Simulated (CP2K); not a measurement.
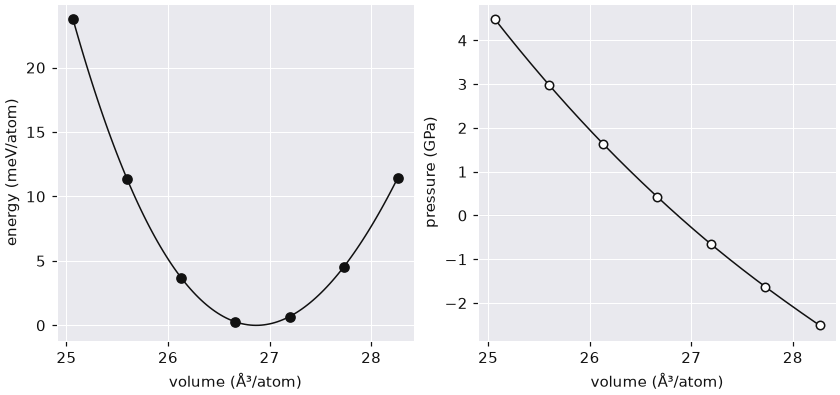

The plot gives the computed energy and pressure against volume for PbS, space group Cmcm (No. 63).

Structure:
```xyz
4
Lattice="6.3421 0.0000 0.0000 -4.9778 3.9298 0.0000 0.0000 0.0000 4.2793" Properties=species:S:1:pos:R:3 pbc="T T T"
Pb   -3.4998    3.4167    1.0698
Pb    4.8641    0.5131    3.2095
S    -0.9615    2.5355    1.0698
S     2.3258    1.3943    3.2095
```

How it was computed, with CP2K 2026.2: DFT in Gaussian orbitals with a plane-wave density, no spin polarisation; energies at scaled volumes of the given cell, shape and fractions fixed, counted from the fit's minimum, third-order Birch-Murnaghan fit. Level: PBEsol.

```tsv
setting	value
k mesh	7×7×6
occupations	Fermi–Dirac
smearing width	0.05 eV
potentials	GTH PBE with UZH TZVP basis
density cutoff	6123 eV
program settings	ngrids 5, basis sets Pb TZVP-MOLOPT-PBE-GTH-q4, basis sets S TZVP-MOLOPT-PBE-GTH-q6, cutoff ry 450 Ry, rel cutoff ry 60 Ry
```

Q: Give the fitted equation-of-state parameters.

A: A third-order Birch–Murnaghan fit gives V0 = 26.87 Å³/atom, B0 = 55.5 GPa and B′ = 4.4.

Q: Read off the course of the pressure.

A: It falls from 4.49 GPa at volume 25.06 Å³/atom to −2.51 GPa at 28.26 Å³/atom, and changes sign near 26.87 Å³/atom.

Keep in mind: spin-orbit coupling left out, heavy elements; shape and atomic fractions are frozen while scaling, which makes layered, chain and framework solids too stiff.

The computed values:

```tsv
volume (Å³/atom)	energy (meV/atom)	pressure (GPa)
25.06	23.77	4.49
25.60	11.36	2.99
26.13	3.69	1.64
26.66	0.27	0.43
27.20	0.68	-0.66
27.73	4.52	-1.63
28.26	11.45	-2.51
```

The PBEsol equation of state behind this (4 atoms in its input) took 79 s (wall time) on 4 threads of Intel Xeon Platinum 8488C (Sapphire Rapids). The host was shared, so the time is rough.
